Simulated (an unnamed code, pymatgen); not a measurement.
# LaB6: relaxed cells against the measured structure, part 2 of 2

The experiment: a structure determination of LaB6 (Kristallografiya 31 803 1986; from the Crystallography Open Database) gives coordinates of symmetry Pm-3m and, in the standard setting, a = 4.1570 Å; the temperature isn't stated. No second independent entry passed a screen for date, conditions and known doubts. An edge of 4.157 Å at 300 K is reported in arxiv:2008.00057. The calculations give a static lattice, without the thermal and zero-point expansion that the measured cell holds, so a cell somewhat smaller than measured can be the better one. How near does each level of theory come, and at what cost?

Plane-wave DFT relaxations.

So far, conv a (Å): step 2 (PBE, the base run) 4.15; step 3 (LDA) 4.10; step 4 (RPBE) 4.18; step 6 (r2SCAN, cutoff 500 eV) 4.15.

**7. PBE-D4**

Level of this step: DFT, PBE-D4, plane waves, PAW files of the set soft_1, scalar-relativistic, no spin, cell and ions relaxed at zero pressure, no thermal or zero-point expansion; PAW set soft_1 (unnamed code).

A dispersion term is added to PBE, to see how much it pulls the cell in. D4 scales its coefficients with the atomic charges, which D3 doesn't.

File input.yaml:

```yaml
crystal:
  lattice:
    - [4.15706, 0.0, 0.0]
    - [0.0, 4.15706, 0.0]
    - [0.0, 0.0, 4.15706]
  atoms:
    - { symbol: La, position: [0.0, 0.0, 0.0] }
    - { symbol: B, position: [0.19853, 0.5, 0.5] }
    - { symbol: B, position: [0.5, 0.19853, 0.5] }
    - { symbol: B, position: [0.80147, 0.5, 0.5] }
    - { symbol: B, position: [0.5, 0.80147, 0.5] }
    - { symbol: B, position: [0.5, 0.5, 0.19853] }
    - { symbol: B, position: [0.5, 0.5, 0.80147] }
kpoints:
  mp_grid: { grid: [8, 8, 8] }
scf:
  occupations: { method: fermi_dirac, width: 0.05 }
hamiltonian:
  xc: pbe
  pseudopotentials: { kind: paw, paw: { folder: soft_1 } }
  dispersion: d4
relax:
  f_tol: 0.01
  max_steps: 60
  cell: { stress_tol: 0.02 }
output:
  forces: true
  stress: true
```

The run is started by

```console
$ dft run input.yaml --threads 4 --pin off --max-ram 10240MiB --backend cpu --events-out ev --progress --plain --runs-dir out
```

Numbers of over 12 decimals in the logs are rounded to 6 here.

The log of the run:

```text
[...]
Crystal: 7 atoms, lattice volume = 71.839 Å³
Basis set: ecut = 420 eV, 1365 PW (Γ), exchange–correlation on 60×60×60 points (8 copies of the dense FFT grid, shifted against one another)
Bands: 22, of which v1, the nominal top of the filled ones, is band 15 counted from 1 (14 counted from 0)
Symmetry: 48 space group operations
[...]
k-points: 35 of 512
[...]
cell:  # Å, volume = 69.9374 Å³
    - [4.120057, 0, 0]
    - [0, 4.120057, 0]
    - [0, 0, 4.120057]
  atoms:
    - { symbol: La, position: [0, 0, 0] }
    - { symbol: B, position: [0.199438, 0.5, 0.5] }
    - { symbol: B, position: [0.5, 0.199438, 0.5] }
    - { symbol: B, position: [0.800562, 0.5, 0.5] }
    - { symbol: B, position: [0.5, 0.800562, 0.5] }
    - { symbol: B, position: [0.5, 0.5, 0.199438] }
    - { symbol: B, position: [0.5, 0.5, 0.800562] }
[key lines of the parts left out:]
SCF converged after 4 iterations
Free energy (F): -7191.700086 eV
Fermi energy:    12.335728 eV
P = ⅓ Tr σ = 0.0001 GPa (0.001 kbar)
```

Run time: 5.7 s. Hardware: 4 threads of Intel Xeon Platinum 8375C at 2.90GHz (Ice Lake), shared host; peak memory 0.5 GiB; 20 s of CPU time.

Conventional cell: a = 4.1201 Å (-0.89 %); volume 9.991 Å³ an atom.

PBE-D4: volume error -2.6 %, against -0.2 % for PBE; the edges move by 0.83 % at most.

**8. r2SCAN+rVV10**

A dispersion term is added to r2SCAN, to see how much it pulls the cell in. rVV10 is a nonlocal functional of the density, not a sum over atom pairs. The cutoff is 500 eV.

input.yaml, as its differences from that of step 7:

```diff
@@ -18,5 +18,5 @@
 hamiltonian:
-  xc: pbe
+  xc: r2scan
   pseudopotentials: { kind: paw, paw: { folder: soft_1 } }
-  dispersion: d4
+  dispersion: rvv10
 relax:
```

The log of the run:

```text
[...]
Crystal: 7 atoms, lattice volume = 71.839 Å³
Basis set: ecut = 500 eV, 1839 PW (Γ), exchange–correlation on 144×144×144 points (64 copies of the dense FFT grid, shifted against one another)
Bands: 22, of which v1, the nominal top of the filled ones, is band 15 counted from 1 (14 counted from 0)
Symmetry: 48 space group operations
[...]
k-points: 35 of 512
[...]
cell:  # Å, volume = 71.2742 Å³
    - [4.146142, 0, 0]
    - [0, 4.146142, 0]
    - [0, 0, 4.146142]
  atoms:
    - { symbol: La, position: [0, 0, 0] }
    - { symbol: B, position: [0.199871, 0.5, 0.5] }
    - { symbol: B, position: [0.5, 0.199871, 0.5] }
    - { symbol: B, position: [0.800129, 0.5, 0.5] }
    - { symbol: B, position: [0.5, 0.800129, 0.5] }
    - { symbol: B, position: [0.5, 0.5, 0.199871] }
    - { symbol: B, position: [0.5, 0.5, 0.800129] }
[key lines of the parts left out:]
SCF converged after 5 iterations
Free energy (F): -7205.828753 eV
Fermi energy:    12.274624 eV
P = ⅓ Tr σ = -0.0051 GPa (-0.051 kbar)
```

Elapsed: 16 s, on 4 threads; peak memory 0.76 GiB.

Conventional cell: a = 4.1461 Å (-0.26 %); volume 10.182 Å³ an atom.

r2SCAN+rVV10: volume error -0.8 %, against -0.4 % for r2SCAN; the edges move by 0.14 % at most.

**9. All runs together**

```
         run  Δa (%)  ΔV (%)  largest atom shift from the start (Å)  wall time
         PBE   -0.06    -0.2                                  0.005      6.7 s
         LDA   -1.42    -4.2                                  0.006      5.2 s
        RPBE   +0.57    +1.7                                  0.005      3.5 s
      r2SCAN   -0.12    -0.4                                  0.006        9 s
      PBE-D4   -0.89    -2.6                                  0.004      5.7 s
r2SCAN+rVV10   -0.26    -0.8                                  0.006       16 s
```

Shifts are changes of fractional coordinates times the final cell. The unnamed code times are on 4 threads of Intel Xeon Platinum 8375C at 2.90GHz (Ice Lake), shared host.

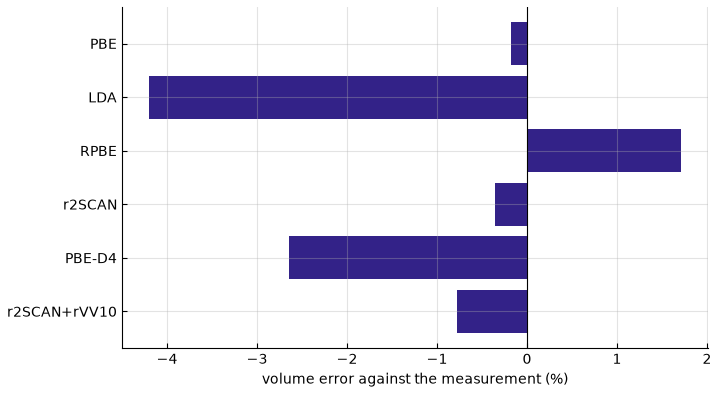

Volume error of each run; bars to the left are cells smaller than measured.

**10. What came out**

```json
{
  "measured volume": "10.262 Å³ an atom",
  "range over the levels shown, base settings": "-4.2 to +1.7 %",
  "a, PBE": "4.1545 Å (measured 4.1570 Å)"
}
```

**Reading.** Among the levels shown here at base settings, nearest the measured volume is PBE (-0.2 %) and furthest LDA (-4.2 %). Thermal and zero-point motion add to the measured volume, from a few tenths of a percent in stiff or open networks to a few percent in soft salts, soft metals and crystals of the lightest elements, and a static lattice lacks it, so the fair target lies somewhat below the measured value, by an amount that wasn't calculated. The order among levels that lie close together is therefore not settled, and convergence was looked at for the base level at most. Even PBE lies below the measured volume. Dispersion changes the volume by -2.5 points in PBE-D4 and -0.4 points in r2SCAN+rVV10. Pairwise terms ignore metallic screening; in a metal they tend to overbind, and a gain from them may be a cancelling of errors. Among the unnamed-code levels shown, wall times run from 3.5 s (RPBE) to 16 s (r2SCAN+rVV10); they depend on the number of relaxation steps and on a shared host as well as on the functional. The series held 14 more runs that this account leaves out, of which 5 used unsound settings on purpose. Further levels at base settings are among them, so «nearest», «furthest» and the ranges hold for the levels shown alone.

[Logs are printed without paths, hosts, clocks, repeated set-up lines and the standing remarks that a program may print on its own settings, such as how far it seeks lower states.]

[Hosts, paths, dates, database ids (printed as entryN), source tags and the programs' standing remarks are cut or masked in the printed files.]

[Quantum ESPRESSO's closing line is left out.]
